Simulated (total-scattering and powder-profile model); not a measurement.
# Small-angle scattering by a nanoparticle of Cs₂SbF₅

A sphere 2 nm across, with 182 atoms, was cut from crystalline Cs₂SbF₅, and its scattering of X-rays was summed over all pairs of atoms. It lies in vacuum.

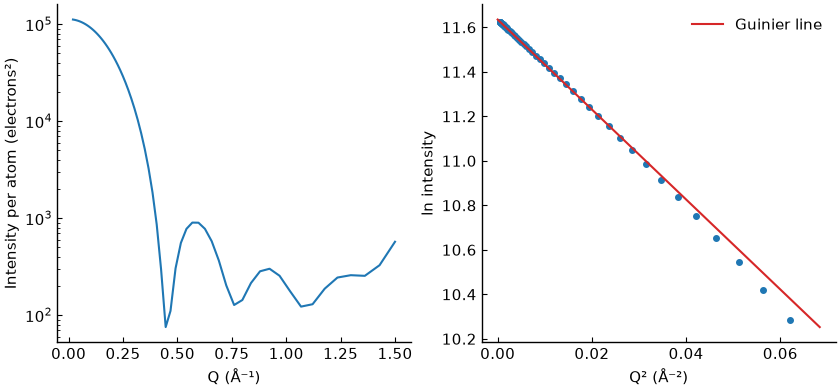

At small Q the intensity follows exp(−Q²R_g²/3). The slope of ln I against Q² is −20.2 Å², so R_g = √(3 × 20.2) = 7.8 Å; the atoms' positions give 7.6 Å. For a smooth sphere R_g = √(3/5) R, 7.7 Å for the radius of 10 Å. The first minimum, at 0.45 Å⁻¹, tells the size too: a sphere has it where QR = 4.49, so R = 9.9 Å. The structure is taken as given: this run doesn't tell whether it is the form that the compound takes at room conditions.

Values given without a source come from calculations.
